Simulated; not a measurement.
# The series with 40 electrons, Zr to Fm⁶⁰⁺, part 2 of 2

What does a rising nuclear charge do to the levels of a fixed set of electrons? The series is run ion by ion, each ion in its NIST ground configuration.

The radial solver; Dirac Kohn-Sham, PBE, spin-unpolarised, spherical densities, finite nucleus; open shells fill j = l - 1/2 first. In the logs a row gives level, spin channel, occupation and eigenvalue; Etot, Ekin, Encl (electron-nucleus), Eh (Hartree) and Exc are energies, all in hartree; err is the last residual, it the number of iterations. The steps go on from the part before.

## Step 14: Os³⁶⁺, [Kr] 4d4

The run's settings:

```text
Z 76
configuration [Kr] 4d4
relativity Dirac
functional pbe,pbe
spin unpolarised
j_filling energy
nucleus finite rms 5.4126 fm
c 137.035999084
```

The program printed:

```text
1s1/2   1   2.0000       -2765.23714308
2s1/2   1   2.0000        -527.34479617
2p1/2   1   2.0000        -507.35848976
2p3/2   1   4.0000        -451.09544870
3s1/2   1   2.0000        -164.29839335
3p1/2   1   2.0000        -155.47043376
3p3/2   1   4.0000        -142.94887270
3d3/2   1   4.0000        -128.31983725
3d5/2   1   6.0000        -125.59697265
4s1/2   1   2.0000         -71.76038207
4p1/2   1   2.0000         -67.96428977
4p3/2   1   4.0000         -64.18461470
4d3/2   1   4.0000         -58.04303906
4d5/2   1   0.0000         -57.24279470
Etot -16529.909546508992
Ekin 18862.67744513421
Encl -39077.04039612174
Eh 3964.646424876662
Exc -280.19302039812544
err 1.167719149809597e-09
it 14
```

Highest occupied level: 4d3/2 at -1579.4 eV.

## Step 15: Au³⁹⁺, [Kr] 4d4

The run's settings:

```text
Z 79
configuration [Kr] 4d4
relativity Dirac
functional pbe,pbe
spin unpolarised
j_filling energy
nucleus finite rms 5.4371 fm
c 137.035999084
```

The program printed:

```text
1s1/2   1   2.0000       -3025.88737504
2s1/2   1   2.0000        -586.03631481
2p1/2   1   2.0000        -564.74989031
2p3/2   1   4.0000        -497.29582379
3s1/2   1   2.0000        -185.53784790
3p1/2   1   2.0000        -176.09836616
3p3/2   1   4.0000        -160.88266726
3d3/2   1   4.0000        -145.39408633
3d5/2   1   6.0000        -142.10887573
4s1/2   1   2.0000         -82.14013032
4p1/2   1   2.0000         -78.04119910
4p3/2   1   4.0000         -73.36370929
4d3/2   1   4.0000         -66.78644546
4d5/2   1   0.0000         -65.79749376
Etot -18116.312540097068
Ekin 20944.372798859476
Encl -42947.140420564916
Eh 4182.004797593698
Exc -295.5497159853263
err 1.093468319158895e-09
it 14
```

The top filled level is 4d3/2, -1817.4 eV.

## Step 16: Pb⁴²⁺, [Kr] 4d4

The run's settings:

```text
Z 82
configuration [Kr] 4d4
relativity Dirac
functional pbe,pbe
spin unpolarised
j_filling energy
nucleus finite rms 5.5012 fm
c 137.035999084
```

The program printed:

```text
1s1/2   1   2.0000       -3302.30380731
2s1/2   1   2.0000        -648.98224948
2p1/2   1   2.0000        -626.34688323
2p3/2   1   4.0000        -545.87732298
3s1/2   1   2.0000        -208.35599495
3p1/2   1   2.0000        -198.28370571
3p3/2   1   4.0000        -179.90568465
3d3/2   1   4.0000        -163.54612771
3d5/2   1   6.0000        -159.61427189
4s1/2   1   2.0000         -93.30222643
4p1/2   1   2.0000         -88.89097509
4p3/2   1   4.0000         -83.15005009
4d3/2   1   4.0000         -76.13310042
4d5/2   1   0.0000         -74.92410216
Etot -19792.771912208533
Ekin 23206.60410926027
Encl -47090.774849700414
Eh 4402.695913399501
Exc -311.29708516789185
err 9.891841132229595e-10
it 14
```

Highest occupied level: 4d3/2 at -2071.7 eV.

## Step 17: At⁴⁵⁺, [Kr] 4d4

The run's settings:

```text
Z 85
configuration [Kr] 4d4
relativity Dirac
functional pbe,pbe
spin unpolarised
j_filling energy
nucleus finite rms 5.5391 fm
c 137.035999084
```

The program printed:

```text
1s1/2   1   2.0000       -3595.40117634
2s1/2   1   2.0000        -716.46304357
2p1/2   1   2.0000        -692.42508254
2p3/2   1   4.0000        -596.85191463
3s1/2   1   2.0000        -232.83323010
3p1/2   1   2.0000        -222.10501193
3p3/2   1   4.0000        -200.02634895
3d3/2   1   4.0000        -182.78376582
3d5/2   1   6.0000        -178.11253579
4s1/2   1   2.0000        -105.27704443
4p1/2   1   2.0000        -100.54316706
4p3/2   1   4.0000         -93.54796336
4d3/2   1   4.0000         -86.08694287
4d5/2   1   0.0000         -84.62314162
Etot -21563.152100546842
Ekin 25669.61358499997
Encl -51532.357786198234
Eh 4627.075571565349
Exc -327.48347091392975
err 1.1050337883943698e-09
it 14
```

The top filled level is 4d3/2, -2342.5 eV.

## Step 18: Ra⁴⁸⁺, [Kr] 4d4

The run's settings:

```text
Z 88
configuration [Kr] 4d4
relativity Dirac
functional pbe,pbe
spin unpolarised
j_filling energy
nucleus finite rms 5.7211 fm
c 137.035999084
```

The program printed:

```text
1s1/2   1   2.0000       -3905.98959047
2s1/2   1   2.0000        -788.76334228
2p1/2   1   2.0000        -763.30016882
2p3/2   1   4.0000        -650.23334788
3s1/2   1   2.0000        -259.05264443
3p1/2   1   2.0000        -247.65194347
3p3/2   1   4.0000        -221.25405983
3d3/2   1   4.0000        -203.11573888
3d5/2   1   6.0000        -197.60346309
4s1/2   1   2.0000        -118.09634888
4p1/2   1   2.0000        -113.03138445
4p3/2   1   4.0000        -104.56226771
4d3/2   1   4.0000         -96.65241216
4d5/2   1   0.0000         -94.89540873
Etot -23431.255363929376
Ekin 28353.336208170665
Encl -56295.93419781416
Eh 4855.498220170841
Exc -344.1555944567242
err 9.472274738743932e-10
it 14
```

Highest occupied level: 4d3/2 at -2630.0 eV.

## Step 19: Pa⁵¹⁺, [Kr] 4d4

The run's settings:

```text
Z 91
configuration [Kr] 4d4
relativity Dirac
functional pbe,pbe
spin unpolarised
j_filling energy
nucleus finite rms 5.6995 fm
c 137.035999084
```

The program printed:

```text
1s1/2   1   2.0000       -4235.58200540
2s1/2   1   2.0000        -866.30475492
2p1/2   1   2.0000        -839.34228842
2p3/2   1   4.0000        -706.03236259
3s1/2   1   2.0000        -287.13161692
3p1/2   1   2.0000        -275.02891520
3p3/2   1   4.0000        -243.59772507
3d3/2   1   4.0000        -224.55035128
3d5/2   1   6.0000        -218.08597490
4s1/2   1   2.0000        -131.80344006
4p1/2   1   2.0000        -126.39451443
4p3/2   1   4.0000        -116.19778152
4d3/2   1   4.0000        -107.83400405
4d5/2   1   0.0000        -105.74154871
Etot -25402.913935908073
Ekin 31292.401923867827
Encl -61422.38016482034
Eh 5088.456234856858
Exc -361.39192981242
err 9.184462882403026e-10
it 14
```

Highest occupied level: 4d3/2 at -2934.3 eV.

## Step 20: Pu⁵⁴⁺, [Kr] 4d4

The run's settings:

```text
Z 94
configuration [Kr] 4d4
relativity Dirac
functional pbe,pbe
spin unpolarised
j_filling energy
nucleus finite rms 5.8948 fm
c 137.035999084
```

The program printed:

```text
1s1/2   1   2.0000       -4584.84762068
2s1/2   1   2.0000        -949.39888733
2p1/2   1   2.0000        -920.97291744
2p3/2   1   4.0000        -764.26579473
3s1/2   1   2.0000        -317.16315182
3p1/2   1   2.0000        -304.35426186
3p3/2   1   4.0000        -267.06852873
3d3/2   1   4.0000        -247.09805481
3d5/2   1   6.0000        -239.56051043
4s1/2   1   2.0000        -146.43428546
4p1/2   1   2.0000        -140.67644570
4p3/2   1   4.0000        -128.46023468
4d3/2   1   4.0000        -119.63707898
4d5/2   1   0.0000        -117.16280259
Etot -27482.08076996356
Ekin 34508.12288474597
Encl -66937.29107749913
Eh 5326.328396853522
Exc -379.2409740639196
err 1.6870739538080868e-08
it 13
```

The top filled level is 4d3/2, -3255.5 eV.

## Step 21: Bk⁵⁷⁺, [Kr] 4d4

The run's settings:

```text
Z 97
configuration [Kr] 4d4
relativity Dirac
functional pbe,pbe
spin unpolarised
j_filling energy
nucleus finite rms 5.8153 fm
c 137.035999084
```

The program printed:

```text
1s1/2   1   2.0000       -4956.20239619
2s1/2   1   2.0000       -1038.68619167
2p1/2   1   2.0000       -1008.70571569
2p3/2   1   4.0000        -824.94128841
3s1/2   1   2.0000        -349.32137453
3p1/2   1   2.0000        -335.77083533
3p3/2   1   4.0000        -291.67524206
3d3/2   1   4.0000        -270.76707122
3d5/2   1   6.0000        -262.02494853
4s1/2   1   2.0000        -162.05180145
4p1/2   1   2.0000        -155.92962220
4p3/2   1   4.0000        -141.35469968
4d3/2   1   4.0000        -132.06646008
4d5/2   1   0.0000        -129.15969209
Etot -29677.564319111993
Ekin 38059.368832666114
Encl -72908.92803820893
Eh 5569.824896192539
Exc -397.8300097617097
err 1.4119033554187535e-08
it 13
```

4d3/2 is the highest filled level (-3593.7 eV).

## Step 22: Fm⁶⁰⁺, [Kr] 4d4

The run's settings:

```text
Z 100
configuration [Kr] 4d4
relativity Dirac
functional pbe,pbe
spin unpolarised
j_filling energy
nucleus finite rms 5.8852 fm
c 137.035999084
```

The program printed:

```text
1s1/2   1   2.0000       -5350.42303357
2s1/2   1   2.0000       -1134.56427898
2p1/2   1   2.0000       -1103.12312976
2p3/2   1   4.0000        -888.07724805
3s1/2   1   2.0000        -383.72369754
3p1/2   1   2.0000        -369.43948138
3p3/2   1   4.0000        -317.43036912
3d3/2   1   4.0000        -295.56913491
3d5/2   1   6.0000        -285.47990859
4s1/2   1   2.0000        -178.70085774
4p1/2   1   2.0000        -172.21280486
4p3/2   1   4.0000        -154.88765355
4d3/2   1   4.0000        -145.12827407
4d5/2   1   0.0000        -141.73372037
Etot -31994.322766105764
Ekin 41975.995826350656
Encl -79372.51408465837
Eh 5819.4204613932125
Exc -417.224969191265
err 1.138345952085891e-08
it 13
```

Highest occupied level: 4d3/2 at -3949.1 eV.

## Step 23: Summary of results

What follows sums up all 2 parts.

| ion | E (hartree) | ε(4s1/2) (eV) | ε(4p1/2) (eV) | ε(4p3/2) (eV) | ε(4d3/2) (eV) | ε(4d5/2, empty) (eV) | <r>(4d3/2) (bohr) |
| --- | --- | --- | --- | --- | --- | --- | --- |
| Zr | -3598.91980 | -54.413 | -33.598 | -31.825 | -3.641 | -3.513 | 2.286 |
| Tc³⁺ | -4284.33658 | -103.48 | -77.283 | -74.272 | -35.259 | -34.913 | 1.513 |
| Pd⁶⁺ | -5037.28044 | -180.38 | -148.10 | -143.15 | -92.072 | -91.343 | 1.159 |
| In⁹⁺ | -5858.24483 | -276.21 | -237.60 | -229.94 | -167.07 | -165.79 | 0.9604 |
| Te¹²⁺ | -6748.19043 | -389.96 | -344.86 | -333.56 | -259.06 | -257.02 | 0.8269 |
| Cs¹⁵⁺ | -7708.2942 | -521.40 | -469.64 | -453.60 | -367.55 | -364.50 | 0.7288 |
| Ce¹⁸⁺ | -8739.8958 | -670.54 | -611.98 | -589.85 | -492.30 | -487.94 | 0.6530 |
| Pm²¹⁺ | -9844.5130 | -837.56 | -772.02 | -742.23 | -633.20 | -627.17 | 0.5922 |
| Gd²⁴⁺ | -11023.8178 | -1022.7 | -950.03 | -910.73 | -790.19 | -782.09 | 0.5421 |
| Ho²⁷⁺ | -12279.7818 | -1226.4 | -1146.3 | -1095.4 | -963.27 | -952.62 | 0.5000 |
| Yb³⁰⁺ | -13614.4656 | -1448.9 | -1361.3 | -1296.2 | -1152.5 | -1138.7 | 0.4641 |
| Ta³³⁺ | -15030.3053 | -1690.8 | -1595.5 | -1513.2 | -1357.8 | -1340.4 | 0.4331 |
| Os³⁶⁺ | -16529.9095 | -1952.7 | -1849.4 | -1746.6 | -1579.4 | -1557.7 | 0.4059 |
| Au³⁹⁺ | -18116.3125 | -2235.1 | -2123.6 | -1996.3 | -1817.4 | -1790.4 | 0.3819 |
| Pb⁴²⁺ | -19792.7719 | -2538.9 | -2418.8 | -2262.6 | -2071.7 | -2038.8 | 0.3605 |
| At⁴⁵⁺ | -21563.1521 | -2864.7 | -2735.9 | -2545.6 | -2342.5 | -2302.7 | 0.3413 |
| Ra⁴⁸⁺ | -23431.2554 | -3213.6 | -3075.7 | -2845.3 | -2630.0 | -2582.2 | 0.3240 |
| Pa⁵¹⁺ | -25402.9139 | -3586.6 | -3439.4 | -3161.9 | -2934.3 | -2877.4 | 0.3083 |
| Pu⁵⁴⁺ | -27482.0808 | -3984.7 | -3828.0 | -3495.6 | -3255.5 | -3188.2 | 0.2940 |
| Bk⁵⁷⁺ | -29677.5643 | -4409.7 | -4243.1 | -3846.5 | -3593.7 | -3514.6 | 0.2809 |
| Fm⁶⁰⁺ | -31994.3228 | -4862.7 | -4686.1 | -4214.7 | -3949.1 | -3856.8 | 0.2688 |

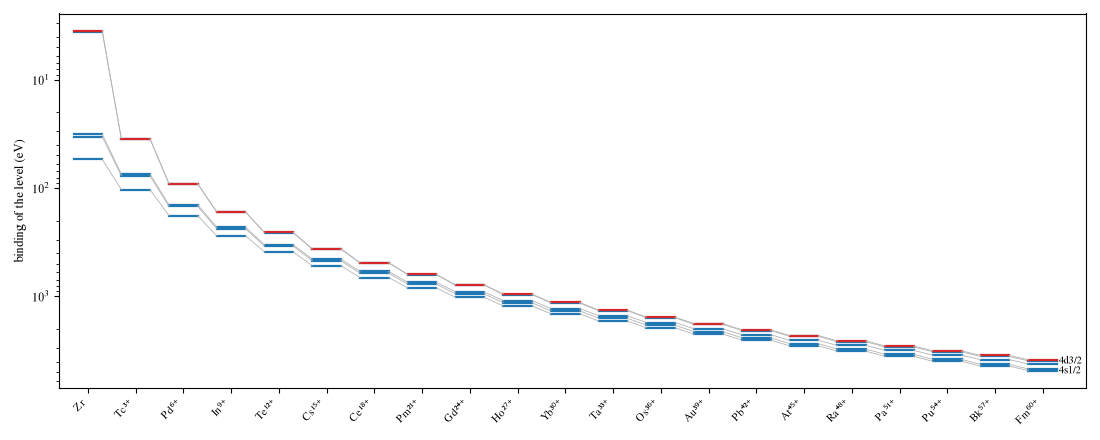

The outer levels along the series, on a logarithmic scale; empty levels red.

Between Zr and Fm⁶⁰⁺, 4d3/2 binds 1085 times more strongly and its mean radius falls by a factor 8.50. The order of these tabulated levels, which need not hold every outer shell, does not change along the series.

Run times: 21 timed runs behind this took 0.08 to 0.1 s of wall time each (median 0.09 s), on one thread (processor not recorded).
